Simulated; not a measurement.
# CrBr₂: which moments are parallel?

CrBr₂, tetragonal, space group P4₂/mnm (No. 136). Collinear spins, PBEsol+U. Red arrows stand for moments up, blue ones for moments down; the arrows' direction in space is only a way to draw them. Other atoms are drawn small. Thin lines mark a cell that repeats in the calculation.

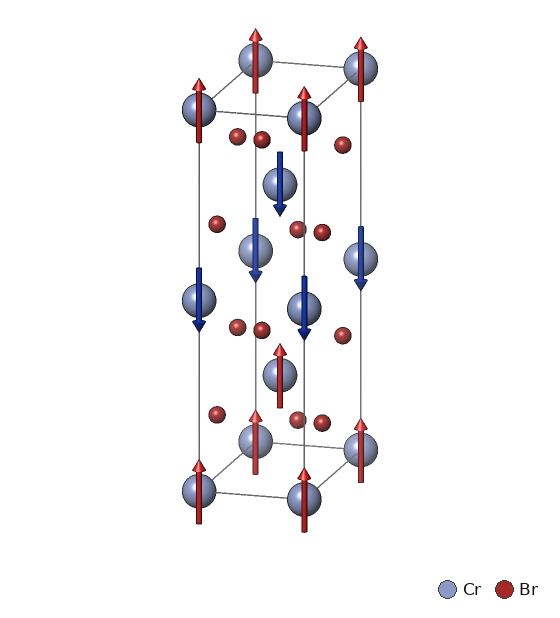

The Cr atoms carry 3.56 μB each, as the program attributes them to the atoms. Counted once each, as many moments point up as down, so the order is antiferromagnetic; the picture shows some atoms more than once. Seen from any one Cr atom, both Cr at 3.75 Å are parallel; of the 8 Cr at 5.12 Å, 4 are parallel and 4 antiparallel; of the 4 Cr at 6.74 Å, 2 are parallel and 2 antiparallel. One run doesn't tell whether another order has a lower energy.

Run time: 21 s on 4 threads of Arm Neoverse V1, shared host (SCF, PBEsol+U, spin-polarised, CrBr2, 12 atoms, k-mesh 4×2×6, cutoff 420 eV).
